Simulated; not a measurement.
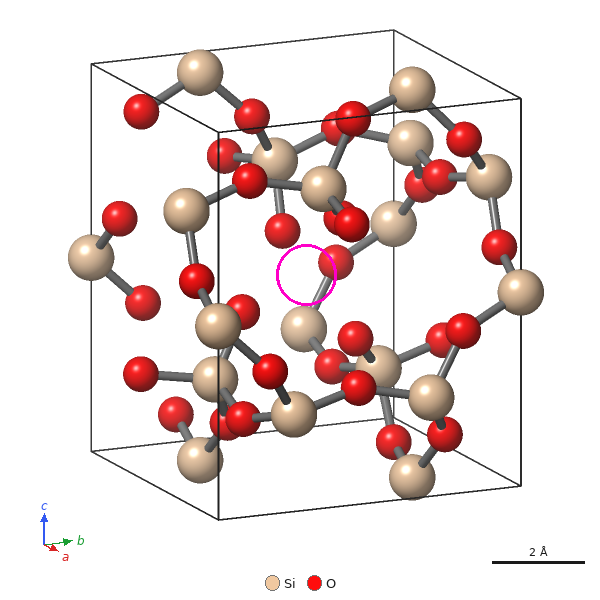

Figure: ball-and-stick view slightly off an axis. Atoms at the boundary of the supercell (the box) are drawn once for each face, edge or corner they touch. The host is SiO2, in a cell of 36 sites, and the cell carries a charge of -2. A ring marks the defect's site.

Question: What kind of defect was put in?

Answer: A silicon vacancy. Around the empty site lie four O at about 1.8 Å.

The numbers come from an electronic-structure code, DFT PBE, scalar-relativistic, plane waves, PAW, using cutoff 420 eV, k-point mesh 2×2×2, Gaussian smearing of 0.01 eV, collinear spins.

Question: Is there a net moment in the defective cell?

Answer: Yes, a net moment of 2.0 μB per cell in this solution.

The atoms were relaxed in the host's cell with DFT PBE, scalar-relativistic, plane waves, PAW.

Time and hardware: the PBE relaxation behind this (35 atoms in its input) took 4.1 min on 4 threads of Intel Xeon at 2.5 GHz (Skylake/Cascade Lake), with a peak memory of 1.5 GiB. The machine was shared, so the time is rough. The program was a development build.
